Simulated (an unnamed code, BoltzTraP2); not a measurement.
**NaI: band edges, effective masses and transport**

Wanted: the gap, valleys, effective masses and constant-relaxation-time transport of NaI.

Program: the unnamed code. Level of theory: DFT LDA, scalar-relativistic, plane waves, PAW. Results are calculated unless marked as measured.

## (1) The structure

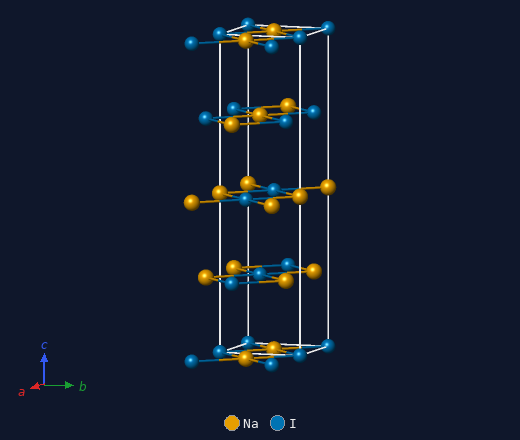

Start, viewed slightly off an axis; sodium orange, iodine blue. 2×1×1 cells are drawn. This picture shows the conventional cell, with its axes. Some periodic images of atoms are drawn too.

## (2) A first look on a coarse mesh

A coarse mesh with broad smearing shows cheaply whether there is a gap and how far the cell is from rest. The later settings follow from it.

The input, input.yaml:

```yaml
crystal:
  lattice:
    - [-2.214514, 2.214514, 8.363772]
    - [2.214514, -2.214514, 8.363772]
    - [2.214514, 2.214514, -8.363772]
  atoms:
    - { symbol: Na, position: [0.25, 0.75, 0.5] }
    - { symbol: Na, position: [0.5, 0.5, 0.0] }
    - { symbol: I, position: [0.75, 0.25, 0.5] }
    - { symbol: I, position: [0.0, 0.0, 0.0] }
kpoints:
  mp_grid: { grid: [6, 6, 6] }
hamiltonian:
  xc: lda
scf:
  occupations: { method: gaussian, width: 0.1 }
output:
  forces: true
  stress: true
  eigenvalues: true
```

Launch:

```
$ dft run input.yaml --threads 2 --pin off --max-ram 5120MiB --backend cpu --events-out ev --progress --plain --runs-dir out
```

Numbers of over 12 decimals in the logs are rounded to 6 here.

The log of the run:

```text
basis.fft_grid_basis auto: the FFT boxes are laid along the combinations [[1, 0, 1], [0, 1, 1], [0, 0, 1]] of the cell's own vectors, 4.429, 4.429 and 8.931 Å long. The dense box has 30×30×60 points. Along the cell's own vectors, as sized, it would have 60×60×60, 4.00 times as many. Of the 16 symmetry operations that the crystal satisfies within crystal.symmetry.tolerance (time reversal apart; of a slab, those that k [...]
Engine: dft, x86_64-unknown-linux-gnu
Pseudopotentials: kind: paw
Pseudopotential: Na, paw, valence charge 9, recommended cutoff 420 eV (normal), Na.paw
Pseudopotential: I, paw, valence charge 17, recommended cutoff 420 eV (normal), I.paw
Functional definition: SPW92
  exchange = slater_x
  correlation = pw_c
Crystal: 4 atoms, lattice volume = 164.066 Å³
Basis set: ecut = 420 eV, 3275 PW (Γ), FFT grids on a1+a3, a2+a3, a3
Bands: 32, of which v1, the nominal top of the filled ones, is band 26 counted from 1 (25 counted from 0)
Symmetry: 16 space group operations
Space group: I41/amd (ITA 141), of the structure as read, at distance tolerance 5.5e-5 Å
k-points: 30 of 216
Non-local potential: Na, projectors of the file, l = 0: 3, l = 1: 2, l = 2: 1
Non-local potential: I, projectors of the file, l = 0: 2, l = 1: 2, l = 2: 2, l = 3: 2
PAW form: soft (Blöchl's): semilocal exchange-correlation on the pseudo side does not see the compensation charge
PAW frozen core: Na, regenerated for the run's functional, and the local potential with it (the file was generated under x = pbe(κ = 0.804, μ = 0.219515), c = pbe(β = 0.066725))
PAW frozen core: I, regenerated for the run's functional, and the local potential with it (the file was generated under x = pbe(κ = 0.804, μ = 0.219515), c = pbe(β = 0.066725))
PAW one-centre angular grid: Na, 110 points (default); XC on 64 Gauss nodes
PAW one-centre angular grid: I, 590 points (default); XC on 64 Gauss nodes
Initial density: superposition of atomic densities (neutral atoms: chi_scale 0, normalization atom), corrected by the library's trained network
Initial wavefunctions: pseudopotential atomic-orbital guess
Functional: x = slater, c = lda
SCF iter   1: F=—  HF=-17649.322910 eV  |F-HF|=—  |Δ(HF+E_count)|=         —  Δρ=4.89e-3  dr2=1.60e-2  ethr=1.77e-3  ⟨swp⟩=7.7  Hψ=4749  notcnv=0
preconditioner: auto → Resta (q_TF=auto, 2.253 Å⁻¹)  ε∞=2.5  [insulator: Δε(μ)=2.791 eV  Ē_g=9.399 eV  σ=0.100 eV  W_gap=1.00  n_scr=32 (ndim 8)  ℏωp=11.6 eV  f_vac=0.243  D(μ)=0.00/eV (n_scr^D=0)  ε∞_Penn≈2.5]
SCF iter   2: F=—  HF=-17649.313275 eV  |F-HF|=—  |Δ(HF+E_count)|=   9.64e-3  Δρ=1.85e-3  dr2=3.10e-3  ethr=3.07e-5  ⟨swp⟩=2.0  Hψ=1820  notcnv=0
SCF iter   3: F=—  HF=-17649.312877 eV  |F-HF|=—  |Δ(HF+E_count)|=   3.98e-4  Δρ=5.50e-4  dr2=3.88e-4  ethr=5.97e-6  ⟨swp⟩=2.8  Hψ=1817  notcnv=0
automatic band count: iteration 3 solves 31 bands in place of 32: the levels show a gap, and the empty bands left out lie too high to hold charge; the band table lists the bands solved (type scf.n_extra_bands for more)
SCF iter   4: F=—  HF=-17649.312895 eV  |F-HF|=—  |Δ(HF+E_count)|=   1.81e-5  Δρ=9.01e-5  dr2=3.04e-5  ethr=7.47e-7  ⟨swp⟩=2.0  Hψ=1617  notcnv=0
SCF iter   5: F=—  HF=-17649.312892 eV  |F-HF|=—  |Δ(HF+E_count)|=   2.54e-6  Δρ=2.84e-5  dr2=1.78e-6  ethr=5.84e-8  ⟨swp⟩=2.0  Hψ=1154  notcnv=0
SCF iter   6: F=-17649.312893 eV  HF=-17649.312893 eV  |F-HF|=2.97e-8  |Δ(HF+E_count)|=   1.09e-6  Δρ=5.12e-6  dr2=7.31e-8  ethr=1.92e-10  ⟨swp⟩=7.5  Hψ=4718  notcnv=0
SCF 1 converged in 6 iterations: F = -17649.312893 eV  dr2 = 7.31e-8
  greatest PAW one-centre occupation: 1.000 electrons in one spin orbital (limit 2), on the I atom at site 3 (counted from 0), in its partial waves of l = 2
SCF converged after 6 iterations
Free energy (F): -17649.312893 eV
Harris-Foulkes:  -17649.312893 eV  (|F-HF|=2.97e-8)
Internal energy: -17649.312893 eV  (E = F + TS)
E sigma→0 (E₀):  -17649.312893 eV
Fermi energy:    2.835330 eV
--- Per-component energies (eV) ---
  E_band       = -1314.559244
  E_kinetic    = 620.367601
  E_local      = -7410.056722  (includes V_loc(G=0)·N_el)
  E_nonlocal   = 62.655052
  E_hartree    = 3345.491713
  E_xc         = -330.230986
  E_vxc        = -355.787500  (∫ρ·V_xc dr)
  E_paw        = -9810.678431  (= ΣΔE_a)
  E_vpaw       = -922.710239  (= ΣTr[D̂ρ^β])
  E_aug_tail   = 0.000076  (compensation charges beyond the density's cutoff)
  E_ewald      = -4128.705407
  E_core_change = 1.844210  (= ΣΔE_core)
  E_smearing   = -0.000000  (= −TS)
  E_closure    = -0.000000  (closes the sum)
  Σ components = -17649.312893   (vs F -17649.312893, Δ=0.00e0)
--- Forces (eV/Å), atoms counted from 1 ---
  atom   1  Na     0.00000000    -0.00000000     0.00000000
  atom   2  Na    -0.00000000    -0.00000000     0.00000000
  atom   3  I      0.00000000     0.00000000     0.00000000
  atom   4  I      0.00000000     0.00000000     0.00000000
  max |Σ_I F_I| component: 6.78e-20 eV/Å
--- Stress (GPa, compression-positive) ---
       -1.715733       0.000000       0.000000
        0.000000      -1.715733       0.000000
        0.000000       0.000000      -0.741276
  P = ⅓ Tr σ = -1.3909 GPa (-13.909 kbar)
--- Band table (eV; the first three rows and the last of 30) ---
  k-point 0: bands = [... 22 lower, 1.0791, 1.1016, 1.1016, 1.3941, 4.2306, 5.9142, 7.2555, 7.6307, ... 1 higher]
  k-point 1: bands = [... 22 lower, 0.5829, 0.6771, 0.7329, 1.4351, 5.3263, 7.0323, 7.1289, 8.4537, ... 1 higher]
  k-point 2: bands = [... 22 lower, 0.0624, 0.0778, 0.6940, 1.4089, 6.1518, 6.3360, 6.8270, 7.9267, ... 1 higher]
  k-point 29: bands = [... 22 lower, 0.9870, 0.9870, 1.2005, 1.2005, 5.1932, 5.1932, 7.5863, 7.5863, ... 1 higher]
```

Elapsed: 2.6 s, on 2 threads of Intel Xeon 6975P-C (Granite Rapids), shared host; peak memory 0.49 GiB.

This step gave:

* free energy: -17649.3129 eV
* pressure: -1.391 GPa
* energy per atom: -4412.3282 eV
* volume per atom: 41.02 Å³
* VBM k: 0, 0, 0.1667
* CBM k: 0, 0, 0
* gap on the ground-state mesh: 2.796 eV
* direct gap on the ground-state mesh: 2.837 eV

The cell starts stretched (-1.4 GPa), and the mesh shows a gap of 2.80 eV.

## (3) Relaxing the structure, k-mesh 8×8×8

Gaps and masses hang on the geometry, which is therefore relaxed at this level first.

input.yaml, the sections that differ from step 2:

```yaml
kpoints:
  mp_grid: { grid: [8, 8, 8] }
scf:
  occupations: { method: gaussian, width: 0.02 }
output:
  forces: true
  stress: true
  eigenvalues: true
  write_density: true
  write_potential: true
  elf: true
  volumetric_format: npy
relax:
  adjacent_minimum: "off"
  f_tol: 0.005
  max_steps: 80
  cell: { stress_tol: 0.05 }
# crystal, hamiltonian: as in step 2
```

The log of the run:

```text
[...]
Crystal: 4 atoms, lattice volume = 164.066 Å³
Basis set: ecut = 420 eV, 3275 PW (Γ), FFT grids on a1−a2, a2, a1+a3
Bands: 32, of which v1, the nominal top of the filled ones, is band 26 counted from 1 (25 counted from 0)
Symmetry: 16 space group operations
[...]
k-points: 59 of 512
[...]
SCF iter   1: F=—  HF=-17649.323424 eV  |F-HF|=—  |Δ(HF+E_count)|=         —  Δρ=4.86e-3  dr2=1.58e-2  ethr=1.77e-3  ⟨swp⟩=8.3  Hψ=8834  notcnv=0  defer=1
[...]
SCF iter   6: F=-17649.313304 eV  HF=-17649.313304 eV  |F-HF|=9.17e-9  |Δ(HF+E_count)|=   1.16e-6  Δρ=5.32e-6  dr2=7.80e-8  ethr=1.92e-10  ⟨swp⟩=13.1  Hψ=14340  notcnv=0
SCF 1 converged in 6 iterations: F = -17649.313304 eV  dr2 = 7.80e-8
[...]
relax step   1: F+E_penalty+E_count = -17649.31330436 eV  Δ(F+E_penalty+E_count) = +0.000e0 eV  max|allowed force component| = 3.049e-19 eV/Å  Δτ_max = 0.0000 Å  P = -1.393 GPa  Ω = 164.066 Å³  (6 SCF iters, dr2 threshold 1.00e-7 eV, accepted)
Crystal: 4 atoms, lattice volume = 154.429 Å³
Basis set: ecut = 420 eV, 3003 PW (Γ), FFT grids on a1−a2, a2, a1+a3
[...]
iter 1 solved again at ethr=2.26e-5 eV; its pass at ethr=3.10e-3 eV (dr2=1.17e-2 eV) is discarded
[...]
SCF iter   5: F=-17649.379481 eV  HF=-17649.379481 eV  |F-HF|=2.07e-7  |Δ(HF+E_count)|=   8.81e-7  Δρ=1.25e-5  dr2=2.69e-7  ethr=7.69e-10  ⟨swp⟩=10.2  Hψ=15042  notcnv=0
SCF 2 converged in 5 iterations: F = -17649.379481 eV  dr2 = 2.69e-7
relax step   2: F+E_penalty+E_count = -17649.37948142 eV  Δ(F+E_penalty+E_count) = -6.618e-2 eV  max|allowed force component| = 7.522e-19 eV/Å  Δτ_max = 0.0000 Å  P = -0.852 GPa  Ω = 154.429 Å³  energy of the carried Pulay correction = +9.320e-4 eV  (5 SCF iters, dr2 threshold 4.00e-7 eV, accepted)
Crystal: 4 atoms, lattice volume = 140.661 Å³
Basis set: ecut = 420 eV, 2721 PW (Γ), FFT grids on a1−a2, a2, a1+a3
[...]
SCF iter   6: F=-17649.423359 eV  HF=-17649.423359 eV  |F-HF|=2.80e-8  |Δ(HF+E_count)|=   2.82e-7  Δρ=4.53e-6  dr2=3.31e-8  ethr=7.69e-10  ⟨swp⟩=11.8  Hψ=13972  notcnv=0
SCF 3 converged in 6 iterations: F = -17649.423359 eV  dr2 = 3.31e-8
relax step   3: F+E_penalty+E_count = -17649.42335910 eV  Δ(F+E_penalty+E_count) = -4.388e-2 eV  max|allowed force component| = 1.748e-18 eV/Å  Δτ_max = 0.0000 Å  P = +0.105 GPa  Ω = 140.661 Å³  energy of the carried Pulay correction = +2.366e-3 eV  (6 SCF iters, dr2 threshold 4.00e-7 eV, accepted)
[...]
relax step   4: F+E_penalty+E_count = -17649.43533302 eV  Δ(F+E_penalty+E_count) = -1.197e-2 eV  max|allowed force component| = 1.735e-18 eV/Å  Δτ_max = 0.0000 Å  P = +0.301 GPa  Ω = 135.588 Å³  energy of the carried Pulay correction = +2.928e-3 eV  (5 SCF iters, dr2 threshold 4.00e-7 eV, accepted)
[...]
relax step   5: F+E_penalty+E_count = -17649.44392585 eV  Δ(F+E_penalty+E_count) = -8.593e-3 eV  max|allowed force component| = 1.762e-18 eV/Å  Δτ_max = 0.0000 Å  P = +0.013 GPa  Ω = 134.187 Å³  energy of the carried Pulay correction = +3.087e-3 eV  (5 SCF iters, dr2 threshold 4.00e-7 eV, accepted)
[...]
relax step   6: F+E_penalty+E_count = -17649.44406628 eV  Δ(F+E_penalty+E_count) = -1.404e-4 eV  max|allowed force component| = 1.952e-18 eV/Å  Δτ_max = 0.0000 Å  P = +0.011 GPa  Ω = 133.711 Å³  energy of the carried Pulay correction = +3.141e-3 eV  (7 SCF iters, accepted)
[...]
SCF iter   5: F=-17649.441516 eV  HF=-17649.441516 eV  |F-HF|=1.82e-11  |Δ(HF+E_count)|=  1.24e-10  Δρ=8.98e-8  dr2=1.56e-11  ethr=1.00e-12  ⟨swp⟩=8.1  Hψ=9749  notcnv=0
SCF 7 converged in 5 iterations: F = -17649.441516 eV  dr2 = 1.56e-11
relax step   7: F+E_penalty+E_count = -17649.44151640 eV  Δ(F+E_penalty+E_count) = +2.550e-3 eV  max|allowed force component| = 1.247e-18 eV/Å  Δτ_max = 0.0000 Å  P = +0.005 GPa  Ω = 133.711 Å³  stress off target by 7.98e-3 GPa  SCF on the basis re-selected at this cell (its energy is not comparable with the rows above)  (5 SCF iters)
basis re-selected at this cell: Δ(F+E_penalty+E_count) = +2.550e-3 eV, ΔP = -0.006 GPa vs the last step (what re-selecting the basis moved, of the pressure what is left beyond the Pulay correction that the steps carried, after the strain that the cell walked since its last selection, with what the two solves' SCF thresholds leave and, on support functions, any second-order correction that the steps lacked; it is no measure of the basis error at this ecutwfc). The dense FFT grid was sized anew with the basis: this SCF ran on 45×54×30 points, the steps before it on 45×60×30, so part of this shift can come from that change (see relax.cell in the input reference). [rest of the remark cut]
SCF converged after 5 iterations
Free energy (F): -17649.441516 eV
[...]
Internal energy: -17649.441516 eV  (E = F + TS)
E sigma→0 (E₀):  -17649.441516 eV
Fermi energy:    4.809397 eV
[...]
--- Stress (GPa, compression-positive) ---
        0.007983      -0.000000      -0.000000
       -0.000000       0.007983      -0.000000
       -0.000000      -0.000000      -0.001392
  P = ⅓ Tr σ = 0.0049 GPa (0.049 kbar)
--- Band table (eV; the first three rows and the last of 59) ---
  k-point 0: bands = [... 22 lower, 2.6774, 2.7449, 2.7449, 3.5320, 6.0563, 7.9661, 8.7301, 9.2430, ... 2 higher]
  k-point 1: bands = [... 22 lower, 2.3329, 2.3522, 2.4765, 3.5623, 6.8770, 8.6954, 9.0209, 9.8411, ... 2 higher]
  k-point 2: bands = [... 22 lower, 1.7707, 1.7850, 2.0617, 3.4969, 8.1542, 8.7963, 8.8879, 9.9428, ... 2 higher]
  k-point 58: bands = [... 22 lower, 2.4607, 2.4607, 2.9978, 2.9978, 7.2581, 7.2581, 9.2563, 9.2563, ... 2 higher]
--- Relaxed structure (6 steps of the walk, 6 accepted, 1 SCFs on fresh bases) ---
  F+E_penalty+E_count = -17649.44151640 eV   max|allowed force component| = 1.247e-18 eV/Å   (the final SCF, on the basis selected at the relaxed cell)
  cell:  # Å, volume = 133.7108 Å³
    - [-2.150612, 2.150612, 7.227406]
    - [2.150612, -2.150612, 7.227406]
    - [2.150612, 2.150612, -7.227406]
  atoms:
    - { symbol: Na, position: [0.250000, 0.750000, 0.500000] }
    - { symbol: Na, position: [0.500000, 0.500000, 0] }
    - { symbol: I, position: [0.750000, 0.250000, 0.500000] }
    - { symbol: I, position: [0, 0, 0] }
```

Run time: 28 s. Hardware: 2 threads; peak memory 0.63 GiB.

The steps of the relaxation:

| step | energy less that of the first step (eV) | largest force component (eV/Å) | pressure (GPa) | volume (Å³) |
| --- | --- | --- | --- | --- |
| 1 | 0.0000 | 0.0000 | -1.39 | 164.07 |
| 2 | -0.0662 | 0.0000 | -0.85 | 154.43 |
| 3 | -0.1101 | 0.0000 | 0.11 | 140.66 |
| 4 | -0.1220 | 0.0000 | 0.30 | 135.59 |
| 5 | -0.1306 | 0.0000 | 0.01 | 134.19 |
| 6 | -0.1308 | 0.0000 | 0.01 | 133.71 |
| 7* | -0.1282 | 0.0000 | 0.00 | 133.71 |

Relaxation steps marked * repeat the geometry before them on a plane-wave basis chosen anew for their cell, so energy and pressure can jump there.

Forces are held to the 16 operations that the run works with; a distortion that breaks them can't arise in this run.

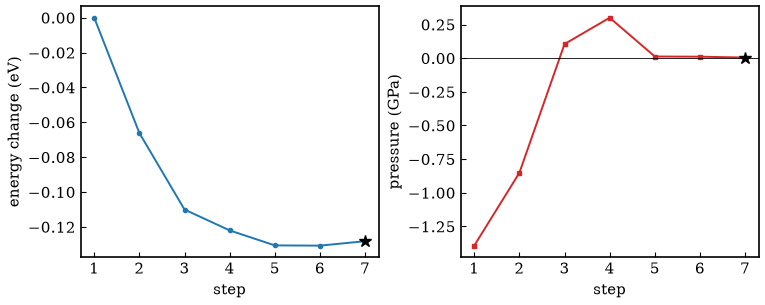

Energy and pressure along the relaxation. Stars mark steps on a basis chosen anew.

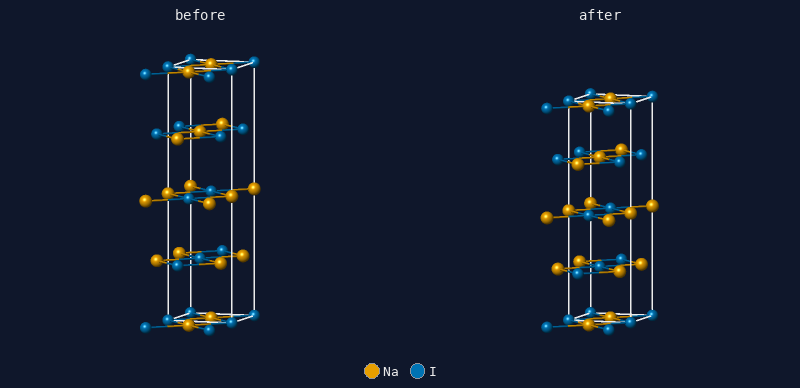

Before and after, at one scale.

```csv
cell as run,before,after,change
a (Å),8.931,7.841,-12.2 %
b (Å),8.931,7.841,-12.2 %
c (Å),8.931,7.841,-12.2 %
α (°),151.29,148.16,-2.1 %
β (°),151.29,148.16,-2.1 %
γ (°),41.06,45.64,+11.2 %
volume (Å³/atom),41.02,33.43,-18.5 %
```

The relaxed structure:

```xyz
4
Lattice="-2.1506 2.1506 7.2274 2.1506 -2.1506 7.2274 2.1506 2.1506 -7.2274" Properties=species:S:1:pos:R:3 pbc="T T T"
Na    2.1506    0.0000    3.6137
Na    0.0000    0.0000    7.2274
I     0.0000    2.1506    3.6137
I     0.0000    0.0000    0.0000
```

This step gave:

| Quantity | Value |
| --- | --- |
| free energy | -17649.4415 eV |
| pressure | 0.004858 GPa |
| energy per atom | -4412.3604 eV |
| volume per atom | 33.43 Å³ |
| VBM k | 0, 0, 0.125 |
| gap on the ground-state mesh | 2.494 eV |
| direct gap on the ground-state mesh | 2.524 eV |

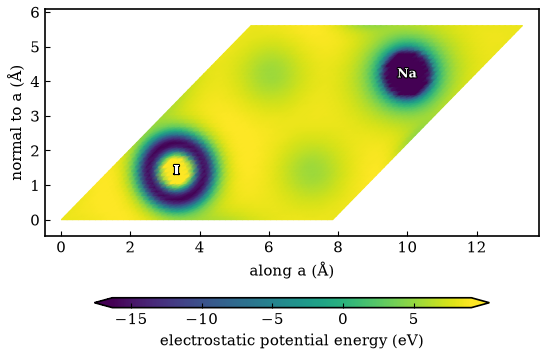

Electrostatic potential energy in the ab plane of the cell as run, not the conventional one, at fractional z = 0.000, with atoms of Na and I within 0.2 Å of it. With pseudopotentials it is smooth inside the atoms' cores, unlike the true potential. The map starts off the cell's origin, so that atoms lie inside it.

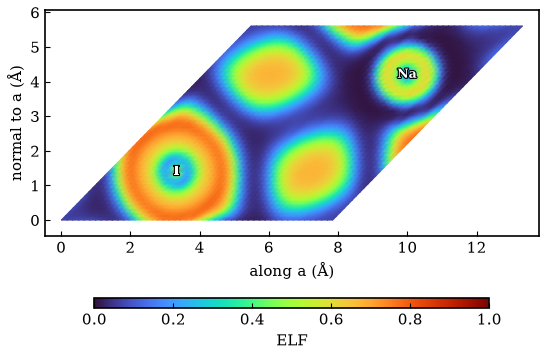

ELF in the ab plane of the cell as run, not the conventional one, at fractional z = 0.000, with atoms of Na and I within 0.2 Å of it. It is the smooth field of the valence electrons, not physical close to the nuclei. The map starts off the cell's origin, so that atoms lie inside it.

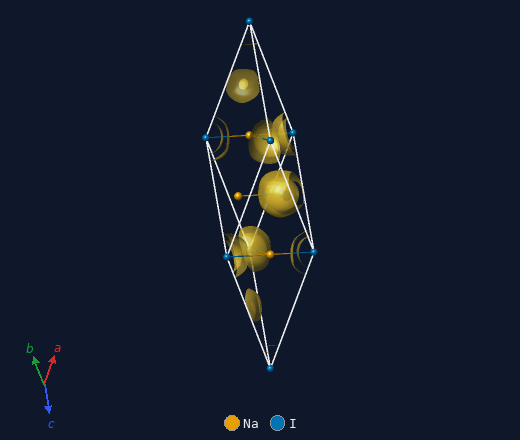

Surface of ELF = 0.7. Drawn on the cell as run, not the conventional one. Bonds to atoms that aren't drawn are left out.

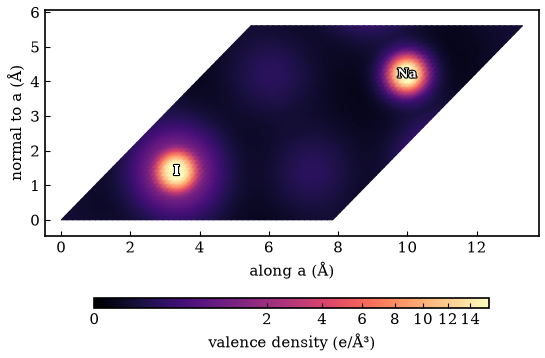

Valence density in the ab plane of the cell as run, not the conventional one, at fractional z = 0.000, with atoms of Na and I within 0.2 Å of it. It is the smooth field of the valence electrons, not physical close to the nuclei. The map starts off the cell's origin, so that atoms lie inside it. The colour scale is stretched toward low values.

## (4) Relaxation, k-mesh 10×10×10

This relaxation starts from the cell in which the run before ended, with a plane-wave basis chosen for that cell.

input.yaml, the sections that differ from step 3:

```yaml
crystal:
  lattice:
    - [-2.1506117062, 2.1506117062, 7.2274055274]
    - [2.1506117062, -2.1506117062, 7.2274055274]
    - [2.1506117062, 2.1506117062, -7.2274055274]
  atoms:
    - { symbol: Na, position: [0.25, 0.75, 0.5] }
    - { symbol: Na, position: [0.5, 0.5, 0.0] }
    - { symbol: I, position: [0.75, 0.25, 0.5] }
    - { symbol: I, position: [0.0, 0.0, 0.0] }
kpoints:
  mp_grid: { grid: [10, 10, 10] }
output:
  forces: true
  stress: true
  eigenvalues: true
# hamiltonian, scf, relax: as in step 3
```

The log of the run:

```text
[...]
Crystal: 4 atoms, lattice volume = 133.711 Å³
Basis set: ecut = 420 eV, 2585 PW (Γ), FFT grids on a1+a3, a2+a3, a3
Bands: 32, of which v1, the nominal top of the filled ones, is band 26 counted from 1 (25 counted from 0)
Symmetry: 16 space group operations
[...]
k-points: 102 of 1000
[...]
cell:  # Å, volume = 133.7108 Å³
    - [-2.1506117062, 2.1506117062, 7.2274055274]
    - [2.1506117062, -2.1506117062, 7.2274055274]
    - [2.1506117062, 2.1506117062, -7.2274055274]
  atoms:
    - { symbol: Na, position: [0.250000, 0.750000, 0.500000] }
    - { symbol: Na, position: [0.500000, 0.500000, 0.0] }
    - { symbol: I, position: [0.750000, 0.250000, 0.500000] }
    - { symbol: I, position: [0.0, 0.0, 0.0] }
[key lines of the parts left out:]
SCF converged after 5 iterations
Free energy (F): -17649.441546 eV
Fermi energy:    4.807298 eV
P = ⅓ Tr σ = 0.0047 GPa (0.047 kbar)
```

Elapsed: 11 s, on 2 threads; peak memory 0.66 GiB.

Little changed from the start: no atom moved by 0.005 Å and no cell edge by 0.1 %.

This step gave:

```yaml
pressure: 0.004688 GPa
vbm_k: 0, 0, 0.1
gap_on_the_ground_state_mesh: 2.498 eV
```

For the gap on the ground-state mesh, step 3 gave 2.49 eV; this run, with k-mesh 10×10×10, gives 2.50 eV.

[end of part 1 of 4]

[Launcher and loader lines and one remark on files are left out of these logs.]

[Logs are printed without paths, hosts, clocks, repeated set-up lines and the standing remarks that a program may print on its own settings, such as how far it seeks lower states.]

[Hosts, paths, dates, database ids (printed as entryN), source tags and the programs' standing remarks are cut or masked in the printed files.]
